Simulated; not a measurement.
# Bands by layer and vacuum level of bilayer T-MgI2

How far below the vacuum do the levels of bilayer T-MgI2 lie, and where along the normal do they sit?

Calculated with an electronic-structure code; DFT, PBE, plane-wave PAW, default files, scalar-relativistic, in the first sound run; inputs show where later runs differ.

The database entry behind the starting cell has ideal inner coordinates that were not refined, so it need not match the best structure at ambient conditions.

## (1) The structure

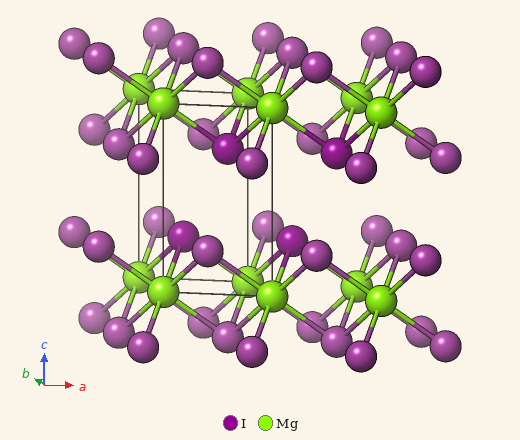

The starting structure, seen slightly off an axis (iodine purple, magnesium green). 2×1×1 cells are drawn. Some periodic images of atoms are drawn too.

## (2) The crystal that the slab is cut from

The crystal itself, as given and without relaxation, is the reference for what the surface changes.

Contents of input.yaml:

```yaml
crystal:
  lattice:
    - [4.14, 0.0, 0.0]
    - [-2.07, 3.5853451717, 0.0]
    - [0.0, 0.0, 6.88]
  atoms:
    - { symbol: I, position: [0.6666666667, 0.3333333333, 0.75] }
    - { symbol: I, position: [0.3333333333, 0.6666666667, 0.25] }
    - { symbol: Mg, position: [0.0, 0.0, 0.0] }
kpoints:
  mp_grid: { grid: [12, 12, 4] }
scf:
  occupations: { method: fermi_dirac, width: 0.02 }
  n_extra_bands: 12
hamiltonian:
  xc: pbe
  pseudopotentials: { kind: paw }
output:
  forces: true
  stress: true
  efg: { contact_densities: true }
  dos:
    projected: true
    de: 0.05
    e_range: [-30, 12]
    nscf_kmesh: { grid: [12, 12, 6] }
```

Command:

```sh
dft run input.yaml --threads 4 --pin off --max-ram 12288MiB --backend cpu --events-out ev --progress --plain --runs-dir out
```

Numbers of over 12 decimals in the logs are rounded to 6 here.

The program printed:

```text
scf.n_extra_bands = 12 over 22 filled bands (N_el = 44.0): the run solves 34 bands
I: output.efg is read without spin–orbit coupling, which moves field gradients at and beside such atoms by some per cent and up to a factor of two; PAW files take it under magnetization.noncollinear and magnetization.spin_orbit
Engine: dft, x86_64-unknown-linux-gnu
Pseudopotentials: kind: paw
Pseudopotential: I, paw, valence charge 17, recommended cutoff 420 eV (normal), I.paw
Pseudopotential: Mg, paw, valence charge 10, recommended cutoff 420 eV (normal), Mg.paw
Functional definition: PBE
  parameter kappa = 0.804
  parameter beta = 0.066725
  exchange = pbe_x(kappa = kappa, mu = beta*pi^2/3)
  correlation = pbe_c(beta = beta)
Crystal: 3 atoms, lattice volume = 102.122 Å³
Basis set: ecut = 420 eV, 1979 PW (Γ), exchange–correlation on 60×60×96 points (8 copies of the dense FFT grid, shifted against one another)
Bands: 34, of which v1, the nominal top of the filled ones, is band 22 counted from 1 (21 counted from 0)
Symmetry: 12 space group operations
Space group: P-3m1 (ITA 164), of the structure as read, at distance tolerance 4.7e-5 Å
k-points: 69 of 576
Non-local potential: I, projectors of the file, l = 0: 2, l = 1: 2, l = 2: 2, l = 3: 2
Non-local potential: Mg, projectors of the file, l = 0: 3, l = 1: 2, l = 2: 1
PAW form: soft (Blöchl's): semilocal exchange-correlation on the pseudo side does not see the compensation charge
PAW one-centre angular grid: I, 590 points (default); XC on 64 Gauss nodes
PAW one-centre angular grid: Mg, 110 points (default); XC on 64 Gauss nodes
Initial density: superposition of atomic densities (neutral atoms: chi_scale 0, normalization atom), corrected by the library's trained network
Initial wavefunctions: pseudopotential atomic-orbital guess
Functional: x = pbe(κ = 0.804, μ = 0.219515), c = pbe(β = 0.066725)
SCF iter   1: F=—  HF=-16952.766350 eV  |F-HF|=—  |Δ(HF+E_count)|=         —  Δρ=6.76e-4  dr2=2.98e-4  ethr=1.77e-3  ⟨swp⟩=7.7  Hψ=12547  notcnv=0  defer=100
preconditioner: auto → Resta (q_TF=auto, 2.371 Å⁻¹)  ε∞=2.3  [insulator: Δε(μ)=3.481 eV  Ē_g=12.736 eV  σ=0.020 eV  W_gap=1.00  n_scr=22 (ndim 8)  ℏωp=14.7 eV  f_vac=0.077  D(μ)=0.00/eV (n_scr^D=0)  ε∞_Penn≈2.3]
SCF iter   2: F=—  HF=-16952.765727 eV  |F-HF|=—  |Δ(HF+E_count)|=   6.23e-4  Δρ=5.08e-4  dr2=5.11e-4  ethr=6.77e-7  ⟨swp⟩=3.0  Hψ=4981  notcnv=0  defer=344
SCF iter   3: F=—  HF=-16952.765676 eV  |F-HF|=—  |Δ(HF+E_count)|=   5.12e-5  Δρ=2.68e-4  dr2=8.26e-5  ethr=6.77e-7  ⟨swp⟩=2.5  Hψ=2982  notcnv=0  defer=344
SCF iter   4: F=—  HF=-16952.765740 eV  |F-HF|=—  |Δ(HF+E_count)|=   6.40e-5  Δρ=7.08e-5  dr2=4.26e-6  ethr=1.88e-7  ⟨swp⟩=3.0  Hψ=3282  notcnv=0  defer=344
SCF iter   5: F=—  HF=-16952.765747 eV  |F-HF|=—  |Δ(HF+E_count)|=   7.75e-6  Δρ=3.95e-5  dr2=3.68e-6  ethr=9.68e-9  ⟨swp⟩=3.0  Hψ=3417  notcnv=0  defer=344
SCF iter   6: F=—  HF=-16952.765747 eV  |F-HF|=—  |Δ(HF+E_count)|=   3.13e-7  Δρ=7.68e-6  dr2=1.25e-7  ethr=8.37e-9  ⟨swp⟩=3.0  Hψ=3301  notcnv=0  defer=344
SCF iter   7: F=-16952.765747 eV  HF=-16952.765747 eV  |F-HF|=3.49e-9  |Δ(HF+E_count)|=   7.83e-8  Δρ=1.29e-6  dr2=1.55e-9  ethr=2.27e-10  ⟨swp⟩=11.5  Hψ=11776  notcnv=0
SCF 1 converged in 7 iterations: F = -16952.765747 eV  dr2 = 1.55e-9
  greatest PAW one-centre occupation: 1.000 electrons in one spin orbital (limit 2), on the Mg atom at site 2 (counted from 0), in its partial waves of l = 0
NSCF: frozen V_eff on 100 k-points
SCF converged after 7 iterations
Free energy (F): -16952.765747 eV
Harris-Foulkes:  -16952.765747 eV  (|F-HF|=3.49e-9)
Internal energy: -16952.765747 eV  (E = F + TS)
E sigma→0 (E₀):  -16952.765747 eV
Fermi energy:    6.710738 eV
--- Per-component energies (eV) ---
  E_band       = -1121.530387
  E_kinetic    = 453.621142
  E_local      = -5732.971414  (includes V_loc(G=0)·N_el)
  E_nonlocal   = -85.771139
  E_hartree    = 2700.932664
  E_xc         = -285.121774
  E_vxc        = -294.631633  (∫ρ·V_xc dr)
  E_paw        = -9926.202427  (= ΣΔE_a)
  E_vpaw       = -863.642358  (= ΣTr[D̂ρ^β])
  E_aug_tail   = -0.000018  (compensation charges beyond the density's cutoff)
  E_ewald      = -4077.252780
  E_smearing   = -0.000000  (= −TS)
  E_closure    = -0.000000  (closes the sum)
  Σ components = -16952.765747   (vs F -16952.765747, Δ=0.00e0)
--- Forces (eV/Å), atoms counted from 1 ---
  atom   1  I      0.00000000    -0.00000000     0.24531774
  atom   2  I      0.00000000     0.00000000    -0.24531774
  atom   3  Mg     0.00000000    -0.00000000     0.00000000
  max |Σ_I F_I| component: 2.63e-31 eV/Å
--- Stress (GPa, compression-positive) ---
        0.834159       0.000000       0.000000
        0.000000       0.834159       0.000000
        0.000000       0.000000       0.274173
  P = ⅓ Tr σ = 0.6475 GPa (6.475 kbar)
--- PAW observables at the nuclei: V_zz in 10²¹ V/m², potentials from the cell's mean, atoms counted from 1 ---
  atom   1  I  V_zz =    -1.674856   η = 0.0000   by run symmetry: allowed
            electrostatic potential = -8886.804171 V   contact ρ = 1603927.210667 e/Å³
  atom   2  I  V_zz =    -1.674856   η = 0.0000   by run symmetry: allowed
            electrostatic potential = -8886.804171 V   contact ρ = 1603927.210667 e/Å³
  atom   3  Mg V_zz =    -0.066621   η = 0.0000   by run symmetry: allowed
            electrostatic potential = -1099.816355 V   contact ρ = 7796.961976 e/Å³
--- Band table (eV; the first three rows and the last of 69) ---
  k-point 0: bands = [... 18 lower, 4.6004, 4.9421, 4.9658, 4.9658, 8.6077, 9.8332, 11.7907, 11.7907, ... 8 higher]
  k-point 1: bands = [... 18 lower, 4.6463, 4.6463, 4.9178, 4.9178, 9.1700, 9.8810, 11.6819, 11.6819, ... 8 higher]
  k-point 2: bands = [... 18 lower, 4.7224, 4.7224, 4.8396, 4.8396, 9.6764, 9.9013, 11.5920, 11.5920, ... 8 higher]
  k-point 68: bands = [... 18 lower, 2.2442, 2.7313, 4.4137, 4.4137, 9.6599, 10.5705, 10.5705, 12.1789, ... 8 higher]
```

It took 6.1 s on 4 threads of Intel Xeon Platinum 8488C (Sapphire Rapids), shared host; peak memory 0.62 GiB.

Reading the cycles: dr2 is the Hartree energy of the density residual (eV), the measure of convergence; HF is the Harris–Foulkes estimate of the energy, which meets the free energy F at convergence.

This step gave:

```yaml
free_energy: -16952.7657 eV
fermi_energy: 6.711 eV
symmetry_operations: 12
pressure: 0.6475 GPa
gap_on_the_k_mesh: 3.492 eV
zero_of_energy: valence-band maximum
share_of_occupied_states_in_no_projected_shell: 0.0143 of the occupied states in the window
```

The spectra weight each projected shell by its atomic cross section (Dirac–Hartree–Slater) and angular factor, for linear light with the analyser at 0° from the polarisation. Broadening, on top of any smearing of the DOS itself: a Gaussian of 0.15 eV and a Lorentzian of 0.2 eV plus 0 times the binding energy (full widths), Fermi edge at 20 K. Curves are cut 10 eV under the photon energy, above any shell that the free atom's threshold puts out of reach, or at the lower edge of the window: 10.2 eV at 21.2 eV, 13.5 eV at 40.8 eV, 13.5 eV at 60 eV, 13.5 eV at 1486.7 eV and 13.5 eV at 8047.8 eV. Dipole terms alone, which is rough above 3 keV; no background, satellites or final-state effects.

How the area divides among the shells (%):

```
shell  21.2 eV  40.8 eV  60 eV  1486.7 eV  8047.8 eV
 I 5s      0.0      9.0   39.5       32.5       48.0
 I 5p     99.7     87.8   53.3       66.5       51.6
Mg 3s      0.3      2.8    6.1        1.0        0.4
```

Cross sections used, in Mb an electron:

```
shell  21.2 eV  40.8 eV  60 eV  1486.7 eV  8047.8 eV
 I 5s        -    0.050  0.063     9.6e-4     3.8e-5
 I 5p      1.9     0.19  0.062     7.5e-4     1.8e-5
Mg 3s     0.12    0.085  0.058     1.8e-4     2.0e-6
```

## (3) Relaxation

System of this step: MgI2. The cell holds 6 atoms: 4 I and 2 Mg. Cell: a = 4.140 Å, b = 4.140 Å, c = 25.320 Å, α = 90.0°, β = 90.0°, γ = 120.0°. It derives from MgI2. How the cell was made: sheets cut from a layered crystal; 2 sheets. Regions: L1, 1 atom (1 I); L2, 1 atom (1 Mg); L3, 1 atom (1 I); rest, 3 atoms (2 I and 1 Mg). Vacuum lies along c.

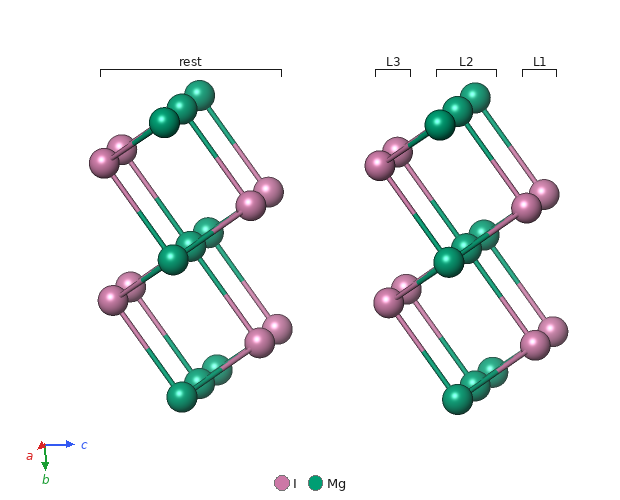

The cell of this step (iodine pink, magnesium teal). 2×2×1 cells are drawn. Some periodic images of atoms are drawn too.

Levels and vacuum steps follow bond lengths, so the atoms are relaxed first. A dispersion term is on, which sets the spacing of the sheets.

Contents of input.yaml:

```yaml
crystal:
  lattice:
    - [4.14, 0.0, 0.0]
    - [-2.07, 3.585345172, 0.0]
    - [0.0, 0.0, 25.32]
  atoms:
    - { symbol: I, position: [0.333333333, 0.666666667, 0.703791469] }
    - { symbol: Mg, position: [0.0, 0.0, 0.635860979] }
    - { symbol: I, position: [0.666666667, 0.333333333, 0.56793049] }
    - { symbol: I, position: [0.333333333, 0.666666667, 0.43206951] }
    - { symbol: Mg, position: [0.0, 0.0, 0.364139021] }
    - { symbol: I, position: [0.666666667, 0.333333333, 0.296208531] }
kpoints:
  mp_grid: { grid: [6, 6, 1] }
scf:
  occupations: { method: fermi_dirac, width: 0.02 }
  n_extra_bands: 8
hamiltonian:
  xc: pbe
  pseudopotentials: { kind: paw }
  dispersion: d3bj
output:
  forces: true
  write_potential: true
  volumetric_format: []
relax:
  f_tol: 0.03
  max_steps: 45
  cell: { fix: [c, alpha, beta] }
```

The program printed:

```text
[...]
Crystal: 6 atoms, lattice volume = 375.833 Å³
Basis set: ecut = 420 eV, 7225 PW (Γ), exchange–correlation on 60×60×360 points (8 copies of the dense FFT grid, shifted against one another)
Bands: 52, of which v1, the nominal top of the filled ones, is band 44 counted from 1 (43 counted from 0)
Symmetry: 12 space group operations
[...]
k-points: 7 of 36
[...]
SCF iter   1: F=—  HF=-33907.189150 eV  |F-HF|=—  |Δ(HF+E_count)|=         —  Δρ=6.10e-4  dr2=4.69e-3  ethr=1.77e-3  ⟨swp⟩=19.0  Hψ=2148  notcnv=0
[...]
SCF iter   6: F=-33907.189961 eV  HF=-33907.189961 eV  |F-HF|=1.89e-7  |Δ(HF+E_count)|=   1.03e-6  Δρ=3.73e-6  dr2=8.40e-8  ethr=1.14e-10  ⟨swp⟩=8.7  Hψ=2553  notcnv=0
SCF 1 converged in 6 iterations: F = -33907.189961 eV  dr2 = 8.40e-8
[...]
relax step   1: F+E_penalty+E_count = -33907.18996104 eV  Δ(F+E_penalty+E_count) = +0.000e0 eV  max|allowed force component| = 2.384e-1 eV/Å  Δτ_max = 0.0000 Å  P = -0.432 GPa  Ω = 375.833 Å³  fix = [c, alpha, beta]  reactions: c -0.617 GPa  (6 SCF iters, dr2 threshold 1.00e-7 eV, accepted)
Crystal: 6 atoms, lattice volume = 378.908 Å³
Basis set: ecut = 420 eV, 7315 PW (Γ), exchange–correlation on 60×60×360 points (8 copies of the dense FFT grid, shifted against one another)
[...]
iter 1 solved again at ethr=2.01e-5 eV; its pass at ethr=3.10e-3 eV (dr2=1.77e-2 eV) is discarded
SCF iter   1: F=—  HF=-33907.191943 eV  |F-HF|=—  |Δ(HF+E_count)|=         —  Δρ=2.68e-3  dr2=2.76e-2  ethr=2.01e-5  ⟨swp⟩=4.6  Hψ=1951  notcnv=0
eigensolver tolerance schedule calibrated: the retry pair's looser diagonalisation under-reported the residual by θ = 0.36 (0.16/decade); ethr = c·dr2/N_el runs at the constant in force after the calibration composes with the one it found (an armed cap, an earlier calibration), c = 3.8e-2
[...]
SCF iter   2: F=—  HF=-33907.187853 eV  |F-HF|=—  |Δ(HF+E_count)|=   4.09e-3  Δρ=1.24e-3  dr2=3.97e-3  ethr=1.18e-5  ⟨swp⟩=4.0  Hψ=802  notcnv=0
[...]
SCF iter   7: F=-33907.188031 eV  HF=-33907.188031 eV  |F-HF|=3.27e-8  |Δ(HF+E_count)|=   3.69e-7  Δρ=2.15e-6  dr2=2.31e-8  ethr=2.56e-10  ⟨swp⟩=10.1  Hψ=2413  notcnv=0
SCF 2 converged in 7 iterations: F = -33907.188031 eV  dr2 = 2.31e-8
relax step   2: F+E_penalty+E_count = -33907.18803070 eV  Δ(F+E_penalty+E_count) = +1.930e-3 eV  max|allowed force component| = 2.308e-1 eV/Å  Δτ_max = 0.1397 Å  P = +0.127 GPa  Ω = 378.908 Å³  energy of the carried Pulay correction = -1.404e-4 eV  fix = [c, alpha, beta]  (7 SCF iters, dr2 threshold 6.00e-7 eV, rejected (line search))
Crystal: 6 atoms, lattice volume = 375.538 Å³
[...]
SCF iter   9: F=-33907.209957 eV  HF=-33907.209957 eV  |F-HF|=7.28e-12  |Δ(HF+E_count)|=  4.73e-10  Δρ=7.86e-8  dr2=2.98e-11  ethr=1.00e-12  ⟨swp⟩=7.7  Hψ=1843  notcnv=0
SCF 3 converged in 9 iterations: F = -33907.209957 eV  dr2 = 2.98e-11
relax step   3: F+E_penalty+E_count = -33907.20995704 eV  Δ(F+E_penalty+E_count) = -2.000e-2 eV  max|allowed force component| = 7.989e-3 eV/Å  Δτ_max = 0.0591 Å  P = -0.064 GPa  Ω = 375.538 Å³  energy of the carried Pulay correction = +1.354e-5 eV  fix = [c, alpha, beta]  reactions: c -0.027 GPa  (9 SCF iters, accepted)
[...]
relax step   4: F+E_penalty+E_count = -33907.21036291 eV  Δ(F+E_penalty+E_count) = -4.059e-4 eV  max|allowed force component| = 2.109e-3 eV/Å  Δτ_max = 0.0023 Å  P = -0.020 GPa  Ω = 374.508 Å³  energy of the carried Pulay correction = +6.083e-5 eV  fix = [c, alpha, beta]  reactions: c -0.000 GPa  (5 SCF iters, dr2 threshold 1.73e-8 eV, accepted)
[...]
SCF iter   1: F=—  HF=-33907.210278 eV  |F-HF|=—  |Δ(HF+E_count)|=         —  Δρ=2.98e-6  dr2=3.34e-8  ethr=6.51e-6  ⟨swp⟩=4.7  Hψ=2775  notcnv=0  defer=1
eigensolver tolerance schedule: the retry pair's looser diagonalisation over-reported the residual by 171242.41 of it (diagonalisation noise at an unbounded share of the residual, at the tolerance the schedule requests for it); recorded, not acted on — ethr = c·dr2/N_el stays at c = 1.0e-1
SCF iter   2: F=—  HF=-33907.210309 eV  |F-HF|=—  |Δ(HF+E_count)|=   3.12e-5  Δρ=1.75e-6  dr2=1.53e-8  ethr=3.80e-11  ⟨swp⟩=4.6  Hψ=1106  notcnv=0
[...]
SCF iter   7: F=-33907.210309 eV  HF=-33907.210309 eV  |F-HF|=3.64e-11  |Δ(HF+E_count)|=    0.00e0  Δρ=2.33e-8  dr2=1.80e-12  ethr=1.00e-12  ⟨swp⟩=11.3  Hψ=1919  notcnv=0
SCF 5 converged in 7 iterations: F = -33907.210309 eV  dr2 = 1.80e-12
relax step   5: F+E_penalty+E_count = -33907.21030909 eV  Δ(F+E_penalty+E_count) = +5.382e-5 eV  max|allowed force component| = 2.103e-3 eV/Å  Δτ_max = 0.0000 Å  P = -0.020 GPa  Ω = 374.508 Å³  fix = [c, alpha, beta]  reactions: c -0.000 GPa  stress off target by 2.92e-2 GPa on what of the cell is left free  SCF on the basis re-selected at this cell (its energy is not comparable with the rows above)  (7 SCF iters)
basis re-selected at this cell: Δ(F+E_penalty+E_count) = +5.382e-5 eV, ΔP = +0.000 GPa vs the last step (what re-selecting the basis moved, of the pressure what is left beyond the Pulay correction that the steps carried, after the strain that the cell walked since its last selection, with what the two solves' SCF thresholds leave and, on support functions, any second-order correction that the steps lacked; it is no m [...]
WARN: The input density's exchange-correlation potential varies sharply where the density is thin. Do not read a vacuum level from v_tot or v_xc, or from such a field of the output density. On a cell that repeats whose density bears no net charge and no dipole along the vacuum's axis use v_es (v_loc + v_h of the components); under efield.dipole_correction with no amplitude use v_es + v_field, which holds any external [...]
SCF converged after 7 iterations
Free energy (F): -33907.210309 eV
[...]
Internal energy: -33907.210309 eV  (E = F + TS)
E sigma→0 (E₀):  -33907.210309 eV
Fermi energy:    1.589800 eV
[...]
--- Forces (eV/Å), atoms counted from 1 ---
  atom   1  I     -0.00000000     0.00000000     0.00210332
  atom   2  Mg     0.00000000    -0.00000000    -0.00134388
  atom   3  I      0.00000000    -0.00000000     0.00056041
  atom   4  I      0.00000000     0.00000000    -0.00056041
  atom   5  Mg    -0.00000000     0.00000000     0.00134388
  atom   6  I     -0.00000000    -0.00000000    -0.00210332
  max |Σ_I F_I| component: 2.31e-18 eV/Å
--- Stress (GPa, compression-positive) ---
       -0.029213       0.000000      -0.000000
        0.000000      -0.029213       0.000000
       -0.000000       0.000000      -0.000341
  P = ⅓ Tr σ = -0.0196 GPa (-0.196 kbar)
--- Band table (eV; the first three rows and the last of 7) ---
  k-point 0: bands = [... 40 lower, -0.2574, -0.2574, -0.2078, -0.2078, 3.7438, 4.2312, 4.7045, 4.7419, ... 4 higher]
  k-point 1: bands = [... 40 lower, -0.7708, -0.4714, -0.3663, -0.2838, 4.4757, 4.6138, 5.2740, 5.4167, ... 4 higher]
  k-point 2: bands = [... 40 lower, -0.9244, -0.6967, -0.6361, -0.5205, 3.7741, 3.9588, 5.0900, 5.4009, ... 4 higher]
  k-point 6: bands = [... 40 lower, -1.2235, -1.2235, -0.8647, -0.8647, 3.9452, 4.4308, 5.8663, 5.8663, ... 4 higher]
--- Relaxed structure (4 steps of the walk, 3 accepted, 1 SCFs on fresh bases) ---
  F+E_penalty+E_count = -33907.21030909 eV   max|allowed force component| = 2.103e-3 eV/Å   (the final SCF, on the basis selected at the relaxed cell)
  cell:  # Å, volume = 374.5085 Å³
    - [4.132698, 0.0, 0]
    - [-2.066349, 3.579021, 0]
    - [0, 0, 25.32]
  atoms:
    - { symbol: I, position: [0.333333, 0.666667, 0.701394] }
    - { symbol: Mg, position: [-3.634269672597777e-19, 0, 0.635058] }
    - { symbol: I, position: [0.666667, 0.333333, 0.568855] }
    - { symbol: I, position: [0.333333, 0.666667, 0.431145] }
    - { symbol: Mg, position: [3.634269672597778e-19, 0, 0.364942] }
    - { symbol: I, position: [0.666667, 0.333333, 0.298606] }
```

Wall time 7.4 s (4 threads); peak memory 0.89 GiB; 27 s of CPU time.

Step by step:

```
step  energy less that of the first step (eV)  largest force component (eV/Å)  pressure (GPa)  volume (Å³)
   1                                   0.0000                          0.2384           -0.43       375.83
   2                                   0.0019                          0.2308            0.13       378.91
   3                                  -0.0200                          0.0080           -0.06       375.54
   4                                  -0.0204                          0.0021           -0.02       374.51
  5*                                  -0.0203                          0.0021           -0.02       374.51
```

Relaxation steps marked * repeat the geometry before them on a plane-wave basis chosen anew for their cell, so energy and pressure can jump there. Relaxation step 2 was tried and not accepted.

The run keeps the 12 symmetry operations that it works with, so distortions that break them were not tested.

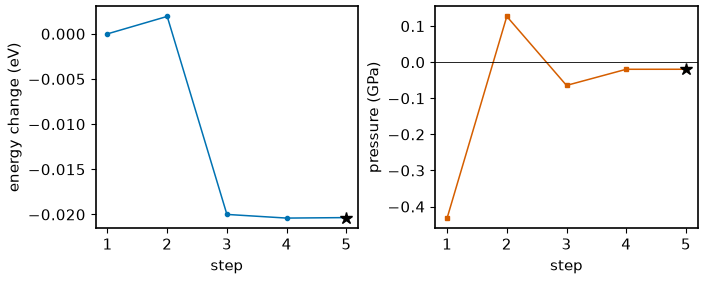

Energy and pressure along the relaxation. Stars mark steps on a basis chosen anew.

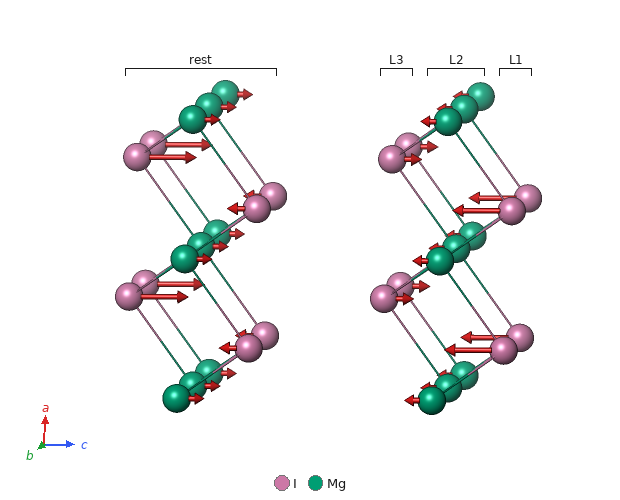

Displacements in the relaxation, exaggerated, measured against the changing cell; the longest in the cell stands for 0.06 Å. 2×2×1 cells are drawn. Some periodic images of atoms are drawn too.

```
cell as run  before  after  change
      a (Å)   4.140  4.133  -0.2 %
      b (Å)   4.140  4.133  -0.2 %
```

The atoms that moved most (Å, along periodic axes as changes of fractional coordinates times the final cell, across vacuum about the mean position):

```
atom     dx     dy      dz  length
  I6  0.000  0.000   0.061   0.061
  I1  0.000  0.000  -0.061   0.061
  I4  0.000  0.000  -0.023   0.023
  I3  0.000  0.000   0.023   0.023
 Mg2  0.000  0.000  -0.020   0.020
 Mg5  0.000  0.000   0.020   0.020
```

Final coordinates:

```cif
data_structure
_symmetry_space_group_name_H-M 'P 1'
_symmetry_Int_Tables_number 1
_cell_length_a 4.1327
_cell_length_b 4.1327
_cell_length_c 25.3200
_cell_angle_alpha 90.000
_cell_angle_beta 90.000
_cell_angle_gamma 120.000
_cell_volume 374.51
loop_
_atom_site_label
_atom_site_type_symbol
_atom_site_fract_x
_atom_site_fract_y
_atom_site_fract_z
_atom_site_occupancy
I1 I 0.33333 0.66667 0.70139 1
Mg2 Mg 0.00000 0.00000 0.63506 1
I3 I 0.66667 0.33333 0.56885 1
I4 I 0.33333 0.66667 0.43115 1
Mg5 Mg 0.00000 0.00000 0.36494 1
I6 I 0.66667 0.33333 0.29861 1
```

Numbers from this step:

```
free energy                                                         : -33907.2103 eV
Fermi energy                                                        : 1.590 eV
pressure                                                            : -0.01959 GPa
gap on the k-mesh                                                   : 3.601 eV
ionisation potential, upper face                                    : 6.336 eV
upper vacuum level less the lowest empty level (Kohn–Sham affinity) : 2.735 eV
ionisation potential, lower face                                    : 6.336 eV
```

The relaxation ends with a largest force component of 0.0021 eV/Å.

[end of part 1 of 4]

[Logs are printed without paths, hosts, clocks, repeated set-up lines and the standing remarks that a program may print on its own settings, such as how far it seeks lower states.]

[Hosts, paths, dates, database ids (printed as entryN), source tags and the programs' standing remarks are cut or masked in the printed files.]

[Maps of the electrostatic potential energy from the program leave out the sawtooth potential of an applied field or a dipole correction, so their vacuum need not be flat; work functions include it.]
